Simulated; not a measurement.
# ²⁷Al MAS NMR of Al₂O₃ at two fields

Al₂O₃ in the monoclinic space group C2/c. The field gradients at the nuclei come from a PBEsol calculation by the program. ²⁷Al has spin 5/2. Drawn is its central transition under fast spinning, to second order in the quadrupolar coupling, with 0.53 ppm of broadening; dotted lines mark the isotropic shift.

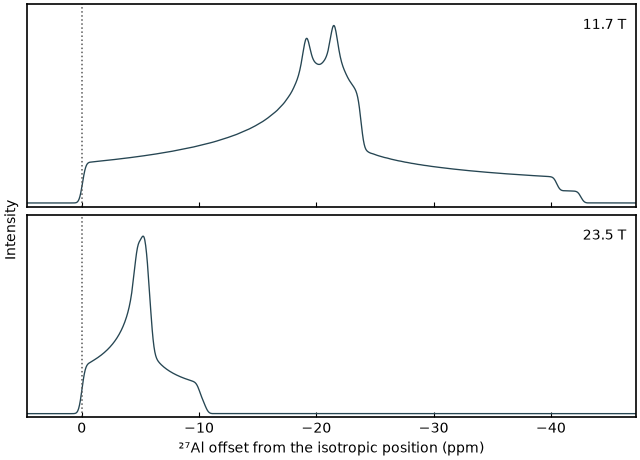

| site | neighbours | atoms in the computed cell | C_Q (MHz) | η |
| --- | --- | --- | --- | --- |
| Al | five O at 1.77 to 2.02 Å | 4 | 6.51 | 0.89 |

One site gives one such line: its steps and horns come from crystallites in all orientations, not from several sites. The second-order effect pulls the line to the right of its isotropic position, the centre of gravity of Al by 19.0 ppm at 11.7 T and by 4.7 ppm at 23.5 T. In ppm it falls with the square of the field, so the width shrinks by the same factor, 4.0. Al₂O₃ normally takes another structure (R3̄c).

Cost of the run (SCF and fields at the nuclei, PBEsol, Al2O3, 10 atoms, k-mesh 4×4×4, cutoff 420 eV): 1.9 s of wall time on 4 threads of Arm Neoverse V1, shared host.
